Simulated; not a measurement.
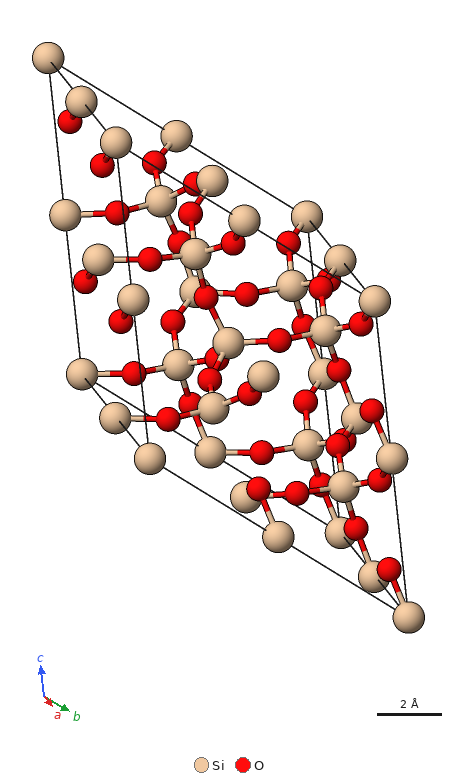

**Figure 1.** The structure as given in the input (ball-and-stick view of the cell of the calculation, seen slightly off an axis). An atom can appear more than once, as a periodic image. Near neighbours in the periodic cell (some may lie outside the picture): Si has 4 O at 1.61 to 1.66 Å; Si has 3 O at 1.60 Å; O has 2 Si at 1.60 to 1.66 Å.

Geometry relaxation, with input and output: Si16O31 (charge +1) (part 1 of 3)

Si16O31 (defect cell, 47 atoms in the cell, total charge +1), computed with DFT PBE, scalar-relativistic, plane waves, PAW, spin-polarised.

The structure derives from a Materials Project entry. It belongs to a series of runs on one base structure; here: O vacancy (site d), charge +1, atoms relaxed at the host's cell, started again with a moment of 3 μB.

**Input file**
```yaml
crystal:
  lattice:
    - [-10.0525946321, 0.0, 0.0]
    - [0.0, -10.0525946321, 0.0]
    - [5.0262973161, 5.0262973161, 7.3717411703]
  atoms:
    - { symbol: Si, position: [0.0119827385, 0.5037869758, 0.517136986] }
    - { symbol: Si, position: [0.4853251433, 0.5025017808, 0.4811685999] }
    - { symbol: Si, position: [0.0070467977, 0.00081092, 0.5058349147] }
    - { symbol: Si, position: [-0.0099361288, 0.4997646138, 0.0016684313] }
    - { symbol: Si, position: [0.499423033, -0.0023231186, 0.4949070647] }
    - { symbol: Si, position: [0.5090267974, 0.5012482918, -0.0004006861], spin: 1.5 }
    - { symbol: Si, position: [0.0014696871, 0.0007281649, 0.0014398734] }
    - { symbol: Si, position: [0.5030092407, -0.0033826497, -0.0052357454] }
    - { symbol: Si, position: [0.6344274835, 0.3737517082, 0.2504006861], spin: 1.5 }
    - { symbol: Si, position: [0.1133954399, 0.3752353862, 0.2483315687] }
    - { symbol: Si, position: [0.6332449861, 0.8783826497, 0.2552357454] }
    - { symbol: Si, position: [0.6198457525, 0.3712130242, 0.732863014] }
    - { symbol: Si, position: [0.1250298137, 0.8742718351, 0.2485601266] }
    - { symbol: Si, position: [0.1291565434, 0.3724982192, 0.7688314001] }
    - { symbol: Si, position: [0.626211883, 0.87418908, 0.7441650853] }
    - { symbol: Si, position: [0.1295159683, 0.8773231186, 0.7550929353] }
    - { symbol: O, position: [-0.0004556856, 0.4375, 0.125] }
    - { symbol: O, position: [0.5275794332, 0.9375, 0.125] }
    - { symbol: O, position: [0.5168978395, 0.4226638865, 0.5942025301] }
    - { symbol: O, position: [0.014789245, 0.9375, 0.125] }
    - { symbol: O, position: [0.0476953095, 0.4523361135, 0.6557974699] }
    - { symbol: O, position: [0.5165744264, 0.9392109845, 0.6230120265] }
    - { symbol: O, position: [0.0185623999, 0.9357890155, 0.6269879735] }
    - { symbol: O, position: [0.5211657707, 0.3997791455, 0.3228867403] }
    - { symbol: O, position: [0.0538989641, 0.3865010578, 0.3746709976] }
    - { symbol: O, position: [0.5647259968, 0.8892959597, 0.3724586837] }
    - { symbol: O, position: [0.5407079587, 0.3889783772, 0.8476493195] }
    - { symbol: O, position: [0.0705655294, 0.8957776472, 0.3816211661] }
    - { symbol: O, position: [0.0467525668, 0.3821293969, 0.8732821541] }
    - { symbol: O, position: [0.5653575869, 0.8893873671, 0.8706082039] }
    - { symbol: O, position: [0.0712697768, 0.8954139231, 0.883484484] }
    - { symbol: O, position: [0.8180586393, 0.4860216228, 0.4023506805] }
    - { symbol: O, position: [0.2984704127, 0.4928706031, 0.3767178459] }
    - { symbol: O, position: [0.819749383, 0.9856126329, 0.3793917961] }
    - { symbol: O, position: [0.8042279665, 0.4884989422, 0.8753290024] }
    - { symbol: O, position: [0.3127852929, 0.9795860769, 0.366515516] }
    - { symbol: O, position: [0.3232790304, 0.4752208545, 0.9271132597] }
    - { symbol: O, position: [0.8139443633, 0.9792223528, 0.8683788339] }
    - { symbol: O, position: [0.3172673131, 0.9857040403, 0.8775413163] }
    - { symbol: O, position: [0.6101164272, 0.1888097969, 0.1160394025] }
    - { symbol: O, position: [0.1048755316, 0.1905813979, 0.1263013236] }
    - { symbol: O, position: [0.6190770247, 0.6861902031, 0.1339605975] }
    - { symbol: O, position: [0.6095557469, 0.1851753302, 0.6199209972] }
    - { symbol: O, position: [0.1035742081, 0.6844186021, 0.1236986764] }
    - { symbol: O, position: [0.1158732177, 0.1895642026, 0.6368855147] }
    - { symbol: O, position: [0.603987703, 0.6854357974, 0.6131144853] }
    - { symbol: O, position: [0.1146347497, 0.6898246698, 0.6300790028] }
  host:
    lattice:
      - [-2.513148658, 2.513148658, 3.6858705851]
      - [2.513148658, -2.513148658, 3.6858705851]
      - [2.513148658, 2.513148658, -3.6858705851]
    atoms:
      - { symbol: Si, position: [0.0, 0.0, 0.0] }
      - { symbol: Si, position: [0.75, 0.25, 0.5] }
      - { symbol: O, position: [0.375, 0.2174786153, 0.3424786153] }
      - { symbol: O, position: [0.9674786153, 0.625, 0.8424786153] }
      - { symbol: O, position: [0.7825213847, 0.125, 0.1575213847] }
      - { symbol: O, position: [0.875, 0.0325213847, 0.6575213847] }
total_charge: 1
basis:
  ecutwfc: 420
  xc_grid: 2
kpoints:
  mp_grid: { grid: [2, 2, 2], shift: [0.0, 0.0, 0.0] }
hamiltonian:
  xc: pbe
scf:
  occupations: { method: gaussian, width: 0.01 }
output:
  forces: true
  stress: false
  eigenvalues: true
  populations: true
  charged_corrections:
    defect_position: [0.51626069, 0.4375, 0.125]
    epsilon: [[3.8795, 0.0, 0.0], [0.0, 3.8795, 0.0], [0.0, 0.0, 4.0911]]
  write_density: true
  write_potential: true
  elf: true
  volumetric_format: npy
magnetization:
  spin_polarized: true
relax:
  adjacent_minimum: "off"
  f_tol: 0.025
  max_steps: 45
```

Command:
```bash
dft run input.yaml --threads 4 --pin off --max-ram 10240MiB --backend cpu --events-out ev --progress --plain --runs-dir out
```

**The program's output**
```
Engine: dft, aarch64-unknown-linux-gnu
Pseudopotentials: kind: paw
Pseudopotential: Si, paw, valence charge 4, recommended cutoff 420 eV (normal), Si.paw
Pseudopotential: O, paw, valence charge 6, recommended cutoff 420 eV (normal), O.paw
Functional definition: PBE
  parameter kappa = 0.804
  parameter beta = 0.06672455060314922
  exchange = pbe_x(kappa = kappa, mu = beta*pi^2/3)
  correlation = pbe_c(beta = beta)
Crystal: 47 atoms, lattice volume = 744.949 Å³
Basis set: ecut = 420 eV, 14565 PW (Γ), exchange–correlation on 144×144×144 points (8 copies of the dense FFT grid, shifted against one another)
Bands: 173, of which v1, the nominal top of the filled ones, is band 125 counted from 1 (124 counted from 0)
Symmetry: 2 space group operations
Space group: C2 (ITA 5), of the structure as read, at distance tolerance 9.1e-5 Å
Magnetic group: BNS 5.13 (UNI 20), of the structure as read, at distance tolerance 9.1e-5 Å
k-points: 6 of 8
Non-local potential: Si, projectors of the file, l = 0: 2, l = 1: 2, l = 2: 2
Non-local potential: O, projectors of the file, l = 0: 2, l = 1: 2, l = 2: 1
PAW form: soft (Blöchl's): semilocal exchange-correlation on the pseudo side does not see the compensation charge
PAW one-centre angular grid: Si, 110 points (default); XC on 64 Gauss nodes
PAW one-centre angular grid: O, 110 points (default); XC on 64 Gauss nodes
Initial density: superposition of atomic densities (chi_scale 0.1, normalization cell, long waves kept (reshape's long-wave potential 0.14 eV rms))
Starting moments: Σ|m| = 3 μB on 2 of 47 sites
Initial wavefunctions: pseudopotential atomic-orbital guess
Functional: x = pbe(κ = 0.804, μ = 0.2195149727645171), c = pbe(β = 0.06672455060314922)
SCF iter   1: F=—  HF=-27847.357706 eV  |F-HF|=—  |Δ(HF+E_count)|=         —  Δρ=6.19e-2 (↑6.16e-2 ↓6.19e-2)  dr2=1.05e2  dr2_m=2.84e-1  M=1.000 μB ∫|m|=1.166 μB  β_m=0.30  ethr=3.10e-3  ⟨swp⟩=6.1  Hψ=9170  notcnv=0  defer=194
preconditioner: auto → Resta (q_TF=auto, 2.273 Å⁻¹)  ε∞=2.5  [insulator: Δε(μ)=0.998 eV  Ē_g=17.712 eV  σ=0.010 eV  W_gap=1.00  n_scr=152 (ndim 8)  ℏωp=21.5 eV  f_vac=0.160  D(μ)=0.00/eV (n_scr^D=0)  ε∞_Penn≈2.5]
spin=Collinear: Resta preconditioning applied to the charge; magnetization (m = ρ↑ − ρ↓) channel mixes plain (no charge-response kernel on spin).
SCF iter   2: F=—  HF=-27821.041015 eV  |F-HF|=—  |Δ(HF+E_count)|=    2.63e1  Δρ=2.65e-2 (↑2.63e-2 ↓2.65e-2)  dr2=1.98e1  dr2_m=1.50e-1  M=1.000 μB ∫|m|=1.132 μB  β_m=0.30  ethr=3.10e-3  ⟨swp⟩=3.0  Hψ=4048  notcnv=0  defer=499
SCF iter   3: F=—  HF=-27816.777450 eV  |F-HF|=—  |Δ(HF+E_count)|=    4.26e0  Δρ=1.51e-2 (↑1.44e-2 ↓1.51e-2)  dr2=2.79e0  dr2_m=7.99e-2  M=1.000 μB ∫|m|=1.144 μB  β_m=0.30  ethr=3.10e-3  ⟨swp⟩=3.2  Hψ=3507  notcnv=0  defer=502
SCF iter   4: F=—  HF=-27816.714238 eV  |F-HF|=—  |Δ(HF+E_count)|=   6.32e-2  Δρ=3.03e-3 (↑3.03e-3 ↓2.78e-3)  dr2=8.40e-2  dr2_m=4.27e-2  M=1.000 μB ∫|m|=1.071 μB  β_m=0.30  ethr=1.12e-3  ⟨swp⟩=3.5  Hψ=3630  notcnv=0  defer=502
SCF iter   5: F=—  HF=-27816.781197 eV  |F-HF|=—  |Δ(HF+E_count)|=   6.70e-2  Δρ=2.29e-3 (↑2.29e-3 ↓2.13e-3)  dr2=2.92e-2  dr2_m=2.43e-2  M=1.000 μB ∫|m|=1.053 μB  β_m=0.30  ethr=3.37e-5  ⟨swp⟩=3.1  Hψ=2660  notcnv=0  defer=502
SCF iter   6: F=—  HF=-27816.830259 eV  |F-HF|=—  |Δ(HF+E_count)|=   4.91e-2  Δρ=1.55e-3 (↑1.46e-3 ↓1.55e-3)  dr2=4.83e-3  dr2_m=1.42e-2  M=1.000 μB ∫|m|=1.041 μB  β_m=0.30  ethr=1.17e-5  ⟨swp⟩=3.1  Hψ=3028  notcnv=0  defer=502
SCF iter   7: F=—  HF=-27816.849147 eV  |F-HF|=—  |Δ(HF+E_count)|=   1.89e-2  Δρ=1.12e-3 (↑1.12e-3 ↓1.11e-3)  dr2=3.26e-4  dr2_m=8.40e-3  M=1.000 μB ∫|m|=1.033 μB  β_m=0.30  ethr=1.94e-6  ⟨swp⟩=3.0  Hψ=3651  notcnv=0  defer=502
Mixer restart at iter 7: flushing history
spin-set hold released at iteration 7 (site moments contracting): the magnetisation degrees of freedom join the quasi-Newton model from the next iteration; the mixer history was flushed
SCF iter   8: F=—  HF=-27816.857933 eV  |F-HF|=—  |Δ(HF+E_count)|=   8.79e-3  Δρ=8.69e-4 (↑8.69e-4 ↓8.63e-4)  dr2=1.77e-4  dr2_m=5.05e-3  M=1.000 μB ∫|m|=1.028 μB  β_m=0.64  ethr=1.31e-7  ⟨swp⟩=3.0  Hψ=4303  notcnv=0  defer=502
SCF iter   9: F=—  HF=-27816.870308 eV  |F-HF|=—  |Δ(HF+E_count)|=   1.24e-2  Δρ=1.27e-4 (↑1.27e-4 ↓1.11e-4)  dr2=9.60e-6  dr2_m=9.40e-5  M=1.000 μB ∫|m|=1.031 μB  β_m=0.82  ethr=7.09e-8  ⟨swp⟩=4.0  Hψ=5871  notcnv=0  defer=502
SCF iter  10: F=—  HF=-27816.870358 eV  |F-HF|=—  |Δ(HF+E_count)|=   4.98e-5  Δρ=5.15e-5 (↑3.22e-5 ↓5.15e-5)  dr2=3.56e-5  dr2_m=1.47e-6  M=1.000 μB ∫|m|=1.033 μB  β_m=0.68  ethr=3.85e-9  ⟨swp⟩=23.6  Hψ=25803  notcnv=0
SCF iter  11: F=—  HF=-27816.870349 eV  |F-HF|=—  |Δ(HF+E_count)|=   9.21e-6  Δρ=1.15e-5 (↑1.15e-5 ↓5.57e-6)  dr2=9.25e-7  dr2_m=2.73e-7  M=1.000 μB ∫|m|=1.033 μB  β_m=0.67  ethr=3.85e-9  ⟨swp⟩=10.6  Hψ=16969  notcnv=0
SCF iter  12: F=-27816.870349 eV  HF=-27816.870349 eV  |F-HF|=4.29e-8  |Δ(HF+E_count)|=   1.24e-7  Δρ=2.50e-6 (↑2.10e-6 ↓2.50e-6)  dr2=4.84e-8  dr2_m=2.63e-8  M=1.000 μB ∫|m|=1.034 μB  ethr=3.71e-10  ⟨swp⟩=10.8  Hψ=13894  notcnv=0
SCF 1 converged in 12 iterations: F = -27816.870349 eV  dr2 = 4.84e-8
  greatest PAW one-centre occupation: 0.863 electrons in one spin orbital (limit 2), on the O atom at site 41 (counted from 0), in its partial waves of l = 0
relax step   1: F+E_penalty+E_count = -27816.87034885 eV  Δ(F+E_penalty+E_count) = +0.000e0 eV  max|allowed force component| = 6.124e-3 eV/Å  Δτ_max = 0.0000 Å  (12 SCF iters, dr2 threshold 1.56e-5 eV, accepted)
Initial density: handed on by an earlier stage of this run
Starting moments: Σ|m| = 3 μB on 2 of 47 sites; this step starts from the density that it was given
Initial wavefunctions: those handed on with the density
iter 1 solved again at ethr=1.94e-11 eV; its pass at ethr=3.10e-3 eV (dr2=4.84e-8 eV) is discarded
SCF iter   1: F=—  HF=-27816.870349 eV  |F-HF|=—  |Δ(HF+E_count)|=         —  Δρ=2.50e-6 (↑2.10e-6 ↓2.50e-6)  dr2=4.84e-8  dr2_m=2.63e-8  M=1.000 μB ∫|m|=1.034 μB  β_m=0.30  ethr=1.94e-11  ⟨swp⟩=1.0  Hψ=4872  notcnv=0
preconditioner: auto → Resta (q_TF=auto, 2.273 Å⁻¹)  ε∞=2.8  [insulator: Δε(μ)=1.149 eV  Ē_g=16.219 eV  σ=0.010 eV  W_gap=1.00  n_scr=152 (ndim 8)  ℏωp=21.5 eV  f_vac=0.265  D(μ)=0.00/eV (n_scr^D=0)  ε∞_Penn≈2.8]
spin=Collinear: Resta preconditioning applied to the charge; magnetization (m = ρ↑ − ρ↓) channel mixes plain (no charge-response kernel on spin).
iter 2 did not close the SCF: its close was put off for a magnetic moment that had not settled (scf_convergence_deferred on its scf_iter line)
SCF iter   2: F=-27816.870349 eV  HF=-27816.870349 eV  |F-HF|=3.41e-8  |Δ(HF+E_count)|=   2.82e-8  Δρ=1.83e-6 (↑1.47e-6 ↓1.83e-6)  dr2=1.97e-8  dr2_m=1.60e-8  M=1.000 μB ∫|m|=1.034 μB  β_m=0.58  ethr=1.94e-11  ⟨swp⟩=7.6  Hψ=10509  notcnv=0
iter 3 did not close the SCF: its close was put off for a magnetic moment that had not settled (scf_convergence_deferred on its scf_iter line)
SCF iter   3: F=-27816.870349 eV  HF=-27816.870349 eV  |F-HF|=1.89e-9  |Δ(HF+E_count)|=   4.39e-8  Δρ=6.63e-7 (↑5.68e-7 ↓6.63e-7)  dr2=4.11e-9  dr2_m=1.83e-9  M=1.000 μB ∫|m|=1.034 μB  β_m=0.62  ethr=7.91e-12  ⟨swp⟩=6.3  Hψ=12049  notcnv=0
SCF iter   4: F=-27816.870349 eV  HF=-27816.870349 eV  |F-HF|=1.46e-11  |Δ(HF+E_count)|=   4.30e-9  Δρ=1.13e-7 (↑1.13e-7 ↓9.58e-8)  dr2=1.90e-10  dr2_m=2.50e-11  M=1.000 μB ∫|m|=1.034 μB  ethr=1.65e-12  ⟨swp⟩=5.8  Hψ=11450  notcnv=0
SCF 2 converged in 4 iterations: F = -27816.870349 eV  dr2 = 1.90e-10
relax step   2: F+E_penalty+E_count = -27816.87034888 eV  Δ(F+E_penalty+E_count) = -3.351e-8 eV  max|allowed force component| = 6.198e-3 eV/Å  Δτ_max = 0.0000 Å  (4 SCF iters, accepted)
```

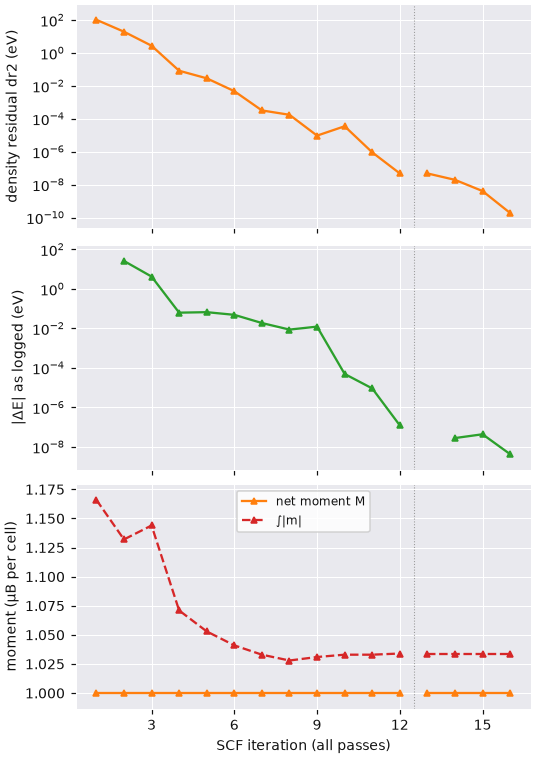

**Figure 2.** Convergence of the self-consistent field: density residual dr2, size of the energy change and magnetic moment against the SCF iteration. The dotted lines part the SCF passes of the relaxation: geometry steps, rejected trials and re-solves on a re-selected basis. The passes take 12 and 4 iterations. The net moment stays at 1.0 μB per cell.

```
SCF converged after 4 iterations
Magnetization: 1.0000 μB (125.0000 up, 124.0000 down)
Absolute magnetization: 1.0374 μB (∫|ρ↑−ρ↓|, with the PAW one-centre terms)
Spin contamination: 0.0020 ħ² per cell (⟨S²⟩ above its minimum at these occupations)
Per-site moments (μB) at R_I (Å): [(0.0012012030475075511, 0.6657964408875068), (0.0007991036145832116, 0.6661379851543882), (3.6028375462735074e-6, 0.6676244827569404), (7.6562537439558e-6, 0.6692799497155032), (-9.477406755134213e-6, 0.6684062900505595), (0.03124119645165416, 0.659331184662118), (-4.945692560212369e-7, 0.6710145817645612), (0.0007641121178216455, 0.6661863681315011), (0.031241196451653918, 0.6593311846621177), (7.6562537439377e-6, 0.6692799497155032), (0.000764112117821645, 0.6661863681315016), (0.0012012030475075362, 0.6657964408875073), (-4.945692560315671e-7, 0.671014581764562), (0.0007991036145832044, 0.6661379851543879), (3.6028375462792406e-6, 0.6676244827569403), (-9.477406755105972e-6, 0.6684062900505594), (0.00011379865376543775, 0.6719905974439071), (0.005295989064153528, 0.6711954017319123), (0.00557211864667756, 0.6693731856185771), (5.904574690696093e-6, 0.6710145817645612), (0.005572118646677574, 0.6693731856185778), (4.041120133529166e-5, 0.6690906513351167), (4.041120133535043e-5, 0.6690906513351172), (0.038678834663015894, 0.6593311846621177), (0.00012597295181535008, 0.6665504996020531), (5.588876235836303e-5, 0.6664019967079803), (0.03391361620628482, 0.6598755080491624), (-1.0846151405332719e-6, 0.6676244827569404), (0.00030237197111742346, 0.6661379851543879), (0.0009737719546043886, 0.6661863681315011), (-3.70193432450047e-6, 0.6684062900505594), (0.03391361620628484, 0.6598755080491622), (0.00030237197111739235, 0.6661379851543882), (0.0009737719546043864, 0.6661863681315016), (0.00012597295181536176, 0.6665504996020534), (-3.7019343245980333e-6, 0.6684062900505595), (0.038678834663015894, 0.659331184662118), (-1.084615140624391e-6, 0.6676244827569403), (5.588876235839581e-5, 0.6664019967079803), (0.03860647248685884, 0.6610509951160681), (1.836758906856055e-5, 0.6692799497155032), (0.038606472486859056, 0.6610509951160691), (0.0007573021235109696, 0.6657964408875073), (1.836758906864233e-5, 0.6692799497155032), (0.0001414744192500481, 0.6662932504899121), (0.00014147441925018147, 0.6662932504899124), (0.0007573021235110861, 0.6657964408875068)]
Free energy (F): -27816.870349 eV
Harris-Foulkes:  -27816.870349 eV  (|F-HF|=1.46e-11)
Internal energy: -27816.870349 eV  (E = F + TS)
E sigma→0 (E₀):  -27816.870349 eV
Fermi energy:    1.869245 eV
--- Per-component energies (eV) ---
  E_band       = -1554.540963
  E_kinetic    = 6223.091408
  E_local      = -18716.207285  (includes V_loc(G=0)·N_el)
  E_nonlocal   = 1866.956395
  E_hartree    = 6965.595057
  E_xc         = -3176.243624
  E_vxc        = -3675.457437  (∫ρ·V_xc dr)
  E_paw        = -13136.693740  (= ΣΔE_a)
  E_vpaw       = -1184.193594  (= ΣTr[D̂ρ^β])
  E_aug_tail   = 0.080202  (compensation charges beyond the density's cutoff)
  E_ewald      = -7843.448762
  E_smearing   = -0.000000  (= −TS)
  E_closure    = -0.000000  (closes the sum)
  E_deformation_potential = 9.526607  (in the stress; not in F)
  Σ components = -27816.870349   (vs F -27816.870349, Δ=0.00e0)
```

Run time: the PBE relaxation behind this (47 atoms in its input) took 1.9 min of wall time on 4 threads of Arm Neoverse V1, with a peak memory of 3.3 GiB. The machine was shared with other jobs. The program was a development build.
